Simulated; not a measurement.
# Majority and minority states of MnCu₂SnS₄

MnCu₂SnS₄ (space group I4̄2m, No. 121); a = 5.506 Å and c = 10.835 Å. Computed with LDA (a plane-wave cutoff of 420 eV and 10 × 10 × 10 k-points); the density of states was taken on 12 × 12 × 12 k-points. Moments: Mn 3.9 μB, on a single atom of the cell; whether another order lies lower isn't shown here.

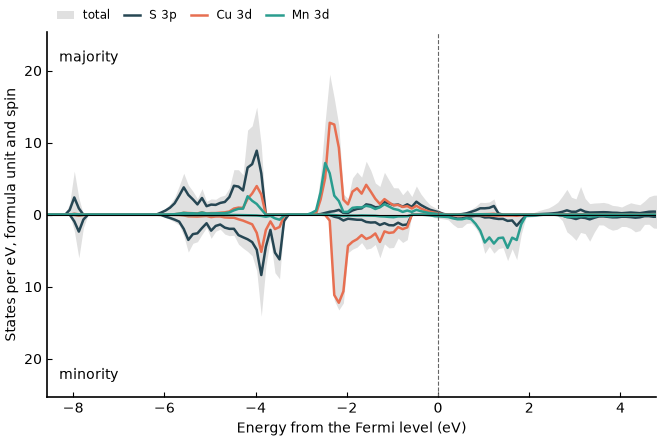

The net spin moment, the surplus of filled majority states, is 4.83 μB per formula unit. At the Fermi level the two spins have 0.72 (majority) and 0.49 (minority) states per eV and formula unit. Averaged over filled and empty states, the Mn 3d states of the two spins are centred at −2.5 and 0.8 eV, an exchange splitting of 3.3 eV. A measurement may find a gap here, which a calculation loses easily through its functional, its magnetic order or a cell that keeps atoms alike.

The run has no spin–orbit coupling, which matters for Sn. The run says nothing on whether this crystal structure is the stable one.

The run (SCF, states at listed k-points, bands and DOS, LDA, spin-polarised, MnCu2SnS4, 8 atoms, k-mesh 10×10×10, cutoff 420 eV, dense mesh 12×12×12) took 2.2 min on 4 threads of Intel Xeon Platinum 8559C (Emerald Rapids), shared host.
